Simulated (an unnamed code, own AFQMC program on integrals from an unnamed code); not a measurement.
# H₂O₂ (singlet): quantum Monte Carlo beside coupled cluster at distance O1–O2 = 4.809 Å, cc-pVDZ, part 2 of 2

unnamed code, Gaussian basis, and an in-house AFQMC program on its integrals; all values are calculated; cc-pVDZ, frozen cores.

## (9) Phaseless AFQMC, CISD trial on RHF

It reads the integrals that the CCSD(T) run on this determinant wrote.

Started as:

```
$ afqmc ham --method phaseless --trial cisd --walkers 60 --populations 1 --least-time 40 --time-step 0.005 --steps-per-block 50 --equilibration-blocks 40 --max-blocks 300 --target-error 0.0009 --factor-cut 1e-05 --seed 4033 --release-times 0.24,0.51,0.99,1.62,2.4 --release-step 0.03 --release-every 4 --taylor-order 6
```

Standard output:

```text
orbitals 36  electrons 7 7  factors 228 of 350
reference energy -150.45515780 Eh
CCSD correlation -0.61318735 Eh in 18 cycles, weight of the determinant in the CISD state 0.5429
energy of the start -151.068345 Eh
 block  time / (1/Eh)  mean weight  energy / Eh
     1     0.250  1.0018  -151.054879
     2     0.500  0.9978  -151.059750
     3     0.750  0.9994  -151.073537
     4     1.000  0.9997  -151.072153
     5     1.250  1.0002  -151.073486
     6     1.500  1.0022  -151.083389
     7     1.750  1.0030  -151.076831
     8     2.000  0.9963  -151.083755
     9     2.250  1.0011  -151.094360
    10     2.500  1.0008  -151.089549
    17     4.250  1.0014  -151.087912
    25     6.250  1.0003  -151.108332
    33     8.250  0.9997  -151.097739
    41    10.250  1.0014  -151.125615
    49    12.250  0.9957  -151.072117
    57    14.250  1.0011  -151.105067
    65    16.250  0.9986  -151.065169
    73    18.250  1.0035  -151.104573
    81    20.250  0.9946  -151.104305
    89    22.250  1.0006  -151.117890
    97    24.250  1.0014  -151.120340
   105    26.250  1.0035  -151.189388
   113    28.250  0.9967  -151.065583
   121    30.250  1.0004  -151.176979
   129    32.250  1.0043  -151.104915
   137    34.250  0.9979  -151.122444
   145    36.250  0.9993  -151.100844
   153    38.250  0.9991  -151.169087
   161    40.250  1.0033  -151.157529
   169    42.250  0.9975  -151.082082
   177    44.250  1.0002  -151.130378
   185    46.250  0.9979  -151.155479
   193    48.250  0.9989  -151.089053
   201    50.250  1.0018  -151.122447
   209    52.250  1.0008  -151.176651
   217    54.250  1.0015  -151.149527
   225    56.250  0.9988  -151.144034
   233    58.250  0.9960  -151.105700
   241    60.250  1.0001  -151.089987
   249    62.250  0.9978  -151.130489
   257    64.250  0.9971  -151.101066
   265    66.250  0.9992  -151.082303
   273    68.250  0.9976  -151.103841
   281    70.250  0.9992  -151.063195
   289    72.250  1.0002  -151.081182
   297    74.250  1.0012  -151.065089
   305    76.250  1.0026  -151.073223
   313    78.250  1.0008  -151.110747
   321    80.250  0.9987  -151.155227
   329    82.250  1.0009  -151.035543
   337    84.250  1.0017  -151.103331
blocks merged  error / Eh  count
     1  0.002150  300
     2  0.002524  150
     4  0.003049  75
     8  0.003619  37
    16  0.003714  18
    32  0.004151  9
released: time / (1/Eh)  energy / Eh  error  mean overlap
  0.24  -151.111497  0.003761  1.0017
  0.51  -151.107680  0.003551  1.0179
  0.99  -151.117497  0.006734  1.0154
  1.62  -151.116912  0.005216  0.9944
  2.40  -151.109714  0.007252  0.9989
energy -151.111829 +/- 0.003714 Eh
```

Energy -4111.9623 ± 0.1011 eV. The run doesn't count as converged. Caveats: constraint bias not in the error; error above the target; large difference.

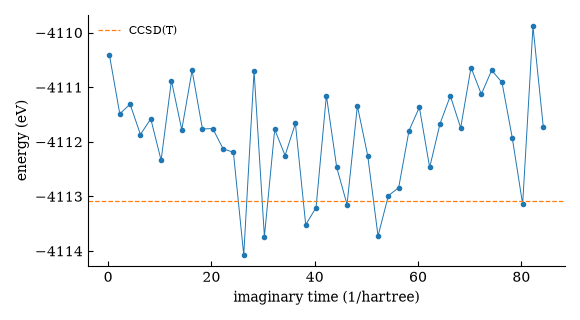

Block energies along the walk.

## (10) UHF

The input, in.yaml:

```yaml
crystal:
  periodic: [false, false, false]
  atoms:
    - {symbol: O, position_ang: [0.000000, -0.471390, 2.357840]}
    - {symbol: O, position_ang: [0.000000, 0.471390, -2.357840]}
    - {symbol: H, position_ang: [0.000000, 0.430249, 2.696865]}
    - {symbol: H, position_ang: [0.000000, -0.430249, -2.696865]}
basis:
  gaussian: {orbitals: cc-pVDZ}
magnetization: {spin_polarized: true, initial_magnetization: 0}
hamiltonian: {xc: hf}
output: {orbitals: {seedname: orbitals}}
```

Started as:

```
$ dft run in.yaml --threads 1 --pin off --events-out ev --progress --plain --max-ram 1382MiB
```

Standard output:

```text
Functional definition: HF
  name "HF"
  cite "Fock, Z. Phys. 61, 126 (1930) doi:10.1007/BF01340294"
  parent pbe
  exchange = exact_x
  correlation = 0
350 factors; integrals over basis functions are off by at most 6.5e-4 eV
mean field evaluation 1: about -4093.1177 eV, gradient 1.5e1 eV
mean field evaluation 2: about -4093.1325 eV, gradient 1.5e1 eV
mean field evaluation 4: about -4094.0846 eV, gradient 1.1e0 eV
mean field evaluation 8: about -4094.0934 eV, gradient 6.7e-4 eV
mean field evaluation 16: about -4094.3054 eV, gradient 1.5e0 eV
mean field evaluation 32: about -4100.9275 eV, gradient 1.2e1 eV
mean field evaluation 64: about -4103.1610 eV, gradient 4.4e-3 eV
mean field evaluation 96: about -4103.1608 eV, gradient 1.1e-1 eV
mean field evaluation 128: about -4103.1600 eV, gradient 5.1e-3 eV
mean field evaluation 160: about -4103.1591 eV, gradient 5.0e-3 eV
mean field evaluation 192: about -4103.1592 eV, gradient 2.0e-3 eV
mean field evaluation 224: about -4103.1592 eV, gradient 5.0e-3 eV
mean field evaluation 256: about -4095.3435 eV, gradient 1.8e0 eV
mean field -4103.16110984 eV, -150.7883895642 hartree, gradient 3.9e-6 eV, S^2 1.009039; 7 other end points of the search recorded, 0 dependent functions left out
reference -4103.16110984 eV, -150.7883895642 hartree; 9, 9 occupied and 29, 29 virtual orbitals, 350 factors
Total energy: -4103.16110984 eV, -150.7883895642 hartree
```

Wall time 0.66 s (1 thread of AMD EPYC 7R13 (Zen 3), shared host).

From the report: ⟨S²⟩ of the determinant 1.009 (pure singlet: 0.00). The determinant is far from a pure spin state, so its energy mixes those of several spin states (harmless only where they are near-degenerate, as at dissociation).

## (11) CCSD(T) on UHF

Changes to in.yaml since step 10:

```diff
@@ -10,3 +10,2 @@
 magnetization: {spin_polarized: true, initial_magnetization: 0}
-hamiltonian: {xc: hf}
-output: {orbitals: {seedname: orbitals}}
+correlation: {method: ccsd_t, electrons: outside_noble_gas, hamiltonian_folder: ham}
```

The command is unchanged.

Standard output:

```text
Functional definition: HF
  name "HF"
  cite "Fock, Z. Phys. 61, 126 (1930) doi:10.1007/BF01340294"
  parent pbe
  exchange = exact_x
  correlation = 0
350 factors; integrals over basis functions are off by at most 6.5e-4 eV
mean field evaluation 1: about -4093.1177 eV, gradient 1.5e1 eV
mean field evaluation 2: about -4093.1325 eV, gradient 1.5e1 eV
mean field evaluation 4: about -4094.0846 eV, gradient 1.1e0 eV
mean field evaluation 8: about -4094.0934 eV, gradient 6.7e-4 eV
mean field evaluation 16: about -4102.9992 eV, gradient 3.8e0 eV
mean field evaluation 32: about -4103.1611 eV, gradient 1.9e-3 eV
mean field evaluation 64: about -4103.1611 eV, gradient 4.1e-2 eV
mean field evaluation 96: about -4094.0934 eV, gradient 8.6e-6 eV
mean field evaluation 128: about -4094.6287 eV, gradient 1.1e1 eV
mean field evaluation 160: about -4095.3740 eV, gradient 2.1e-2 eV
mean field evaluation 192: about -4103.1594 eV, gradient 4.4e-2 eV
mean field evaluation 224: about -4103.1594 eV, gradient 1.8e-3 eV
mean field evaluation 256: about -4103.1606 eV, gradient 1.4e-2 eV
mean field evaluation 288: about -4103.1611 eV, gradient 9.5e-4 eV
mean field evaluation 320: about -4103.1611 eV, gradient 1.9e-3 eV
mean field evaluation 352: about -4103.1611 eV, gradient 3.6e-4 eV
mean field evaluation 384: about -4095.3611 eV, gradient 6.8e-1 eV
mean field evaluation 416: about -4103.1568 eV, gradient 3.7e-1 eV
mean field evaluation 448: about -4103.1535 eV, gradient 2.8e-3 eV
mean field evaluation 480: about -4103.1609 eV, gradient 7.9e-2 eV
mean field evaluation 512: about -4103.1528 eV, gradient 6.4e-1 eV
mean field evaluation 544: about -4103.1611 eV, gradient 3.1e-2 eV
mean field evaluation 576: about -4103.0686 eV, gradient 3.7e0 eV
mean field evaluation 608: about -4095.3745 eV, gradient 6.1e-2 eV
mean field evaluation 640: about -4095.3648 eV, gradient 1.5e-2 eV
mean field evaluation 672: about -4094.0846 eV, gradient 6.9e-3 eV
mean field evaluation 704: about -4093.8953 eV, gradient 5.9e0 eV
mean field evaluation 736: about -4091.5316 eV, gradient 6.6e-3 eV
mean field evaluation 768: about -4091.5217 eV, gradient 2.7e-2 eV
mean field evaluation 800: about -4091.4963 eV, gradient 8.7e-2 eV
mean field evaluation 832: about -4091.4934 eV, gradient 2.0e-2 eV
mean field evaluation 864: about -4095.3334 eV, gradient 2.4e-1 eV
mean field -4103.16110984 eV, -150.7883895642 hartree, gradient 2.0e-10 eV, S^2 1.009039; 24 other end points of the search recorded, 0 dependent functions left out
determinant -4103.16110984 eV, -150.7883895642 hartree, with singles and doubles -4112.05464551 eV, -151.1152209719 hartree
determinant -4103.16110807 eV, -150.7883894991 hartree, with singles and doubles -4112.05463836 eV, -151.1152207089 hartree
determinant -4103.16110349 eV, -150.7883893308 hartree, with singles and doubles -4112.05464948 eV, -151.1152211176 hartree
determinant -4103.15935252 eV, -150.7883249838 hartree, with singles and doubles -4112.05308660 eV, -151.1151636828 hartree
determinant -4095.37451515 eV, -150.5022374872 hartree, with singles and doubles -4109.16567088 eV, -151.0090531122 hartree
determinant -4095.37402142 eV, -150.5022193431 hartree, with singles and doubles -4109.16534818 eV, -151.0090412533 hartree
determinant -4095.36478835 eV, -150.5018800338 hartree, with singles and doubles -4109.16182954 eV, -151.0089119455 hartree
determinant -4095.36429447 eV, -150.5018618843 hartree, with singles and doubles -4109.16150735 eV, -151.0089001054 hartree
determinant -4103.16110984 eV, -150.7883895642 hartree, with singles and doubles -4112.05484302 eV, -151.1152282301 hartree
determinant -4103.16110807 eV, -150.7883894991 hartree, with singles and doubles -4112.05483607 eV, -151.1152279746 hartree
determinant -4103.16110349 eV, -150.7883893308 hartree, with singles and doubles -4112.05484667 eV, -151.1152283643 hartree
determinant -4103.15935252 eV, -150.7883249838 hartree, with singles and doubles -4112.05328312 eV, -151.1151709050 hartree
2 core orbitals not correlated: weight in the atoms' cores, before any rotation towards them, 1.000 or more for the frozen orbitals, at most 0.000 for the correlated occupied ones
reference -4103.16110807 eV, -150.7883894991 hartree; 7, 7 occupied and 29, 29 virtual orbitals, 350 factors
second order -8.09523941 eV of doubles, -0.00000000 eV of singles
cycle   1  -8.89373496 eV  change   -7.0e-6 eV  update   4.2e-6
perturbative correction -0.09331343 eV, -0.0034292054 hartree
Total energy: -4112.14815646 eV, -151.1186574358 hartree
```

It took 7.5 s on 1 thread of AMD EPYC 7R13 (Zen 3), shared host.

From the report: ⟨S²⟩ of the determinant 1.009 (pure singlet: 0.00); correlation -8.9870 eV; T1 0.006; largest double amplitude 0.05. The determinant is far from a pure spin state, so its energy mixes those of several spin states (harmless only where they are near-degenerate, as at dissociation).

This run also writes the integrals to the folder ham.

## (12) Phaseless AFQMC, CISD trial on UHF

It reads the integrals that the CCSD(T) run on this determinant wrote.

Started as:

```
$ afqmc ham --method phaseless --trial cisd --walkers 60 --populations 1 --least-time 40 --time-step 0.005 --steps-per-block 50 --equilibration-blocks 40 --max-blocks 300 --target-error 0.0009 --factor-cut 1e-05 --start spin_pure --seed 4033 --release-times 0.24,0.51,0.99,1.62,2.4 --release-step 0.03 --release-every 4 --taylor-order 6
```

Standard output:

```text
orbitals 36  electrons 7 7  factors 228 of 350
reference energy -150.78838950 Eh
CCSD correlation -0.32683879 Eh in 11 cycles, weight of the determinant in the CISD state 0.9185
energy of the start -151.114930 Eh
 block  time / (1/Eh)  mean weight  energy / Eh
     1     0.250  1.0023  -151.111554
     2     0.500  0.9983  -151.112600
     3     0.750  0.9993  -151.114916
     4     1.000  1.0001  -151.115050
     5     1.250  1.0003  -151.114939
     6     1.500  1.0016  -151.119571
     7     1.750  1.0028  -151.116007
     8     2.000  0.9965  -151.122063
     9     2.250  1.0002  -151.119145
    10     2.500  1.0007  -151.121201
    11     2.750  1.0018  -151.115507
    16     4.000  0.9985  -151.113388
    21     5.250  1.0014  -151.121398
    26     6.500  0.9985  -151.116438
    31     7.750  1.0019  -151.119801
    36     9.000  1.0031  -151.119327
    41    10.250  1.0023  -151.118795
    46    11.500  1.0003  -151.116883
    51    12.750  0.9981  -151.116784
    56    14.000  0.9980  -151.117889
    61    15.250  1.0054  -151.123809
    66    16.500  0.9970  -151.118671
    71    17.750  1.0031  -151.117065
    76    19.000  0.9979  -151.122326
    81    20.250  0.9965  -151.115621
    86    21.500  1.0014  -151.116567
    91    22.750  1.0001  -151.116804
    96    24.000  1.0034  -151.113450
   101    25.250  1.0014  -151.120541
   106    26.500  1.0035  -151.127837
   111    27.750  1.0036  -151.115209
   116    29.000  1.0034  -151.119813
   121    30.250  1.0032  -151.116341
   126    31.500  0.9965  -151.121090
   131    32.750  0.9968  -151.119727
   136    34.000  1.0005  -151.123704
   141    35.250  1.0035  -151.119543
   146    36.500  1.0038  -151.125025
   151    37.750  0.9999  -151.120582
   156    39.000  1.0005  -151.118398
   161    40.250  1.0025  -151.119631
   166    41.500  1.0007  -151.120401
   171    42.750  0.9978  -151.119589
   176    44.000  1.0012  -151.123318
   181    45.250  0.9978  -151.120107
   186    46.500  0.9981  -151.122020
   191    47.750  0.9980  -151.118047
   196    49.000  1.0014  -151.117090
blocks merged  error / Eh  count
     1  0.000408  160
     2  0.000434  80
     4  0.000474  40
     8  0.000449  20
    16  0.000304  10
released: time / (1/Eh)  energy / Eh  error  mean overlap
  0.24  -151.119593  0.000459  0.9852
  0.51  -151.119205  0.000381  0.9943
  0.99  -151.119234  0.000475  0.9975
  1.62  -151.119659  0.000693  0.9455
  2.40  -151.119559  0.001197  0.9291
energy -151.119995 +/- 0.000474 Eh
```

Energy -4112.1846 ± 0.0129 eV. Caveats: constraint bias not in the error.

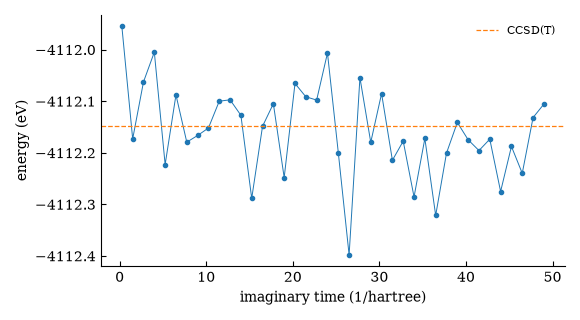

Block energies along the walk.

## (13) AFQMC on the ladder

On the UHF determinant, counted from CCSD(T) (a yardstick, not exact):

```
                                              level  energy (eV)  from CCSD(T) (kJ/mol)  statistical error (kJ/mol)
                                                 HF   -4103.1611                 +867.1                                     
                                                MP2   -4111.2563                  +86.0                                     
                                               CCSD   -4112.0548                   +9.0                                     
                                            CCSD(T)   -4112.1482                    0.0                                     
Phaseless AFQMC, CISD trial, step 0.005, 60 walkers   -4112.1846                   -3.5                         1.2
```

The functionals' totals stand on their own zeros and serve differences with other points: PBE -4116.800 eV; r2SCAN -4119.577 eV; PBE0 -4117.232 eV; B3LYP -4121.542 eV; wB97M-V -4120.076 eV; B2PLYP -4118.134 eV.

## (14) Summary of results

This closing draws on all 2 parts.

| quantity | value |
| --- | --- |
| Phaseless AFQMC, CISD trial on UHF from CCSD(T) | -3.5 ± 1.2 kJ/mol |

What this shows: On UHF the phaseless walk with the CISD trial lies -3.5 kJ/mol from CCSD(T), within three error bars. Error bars are statistical and leave out the constraint, the time step and what remains of the start.
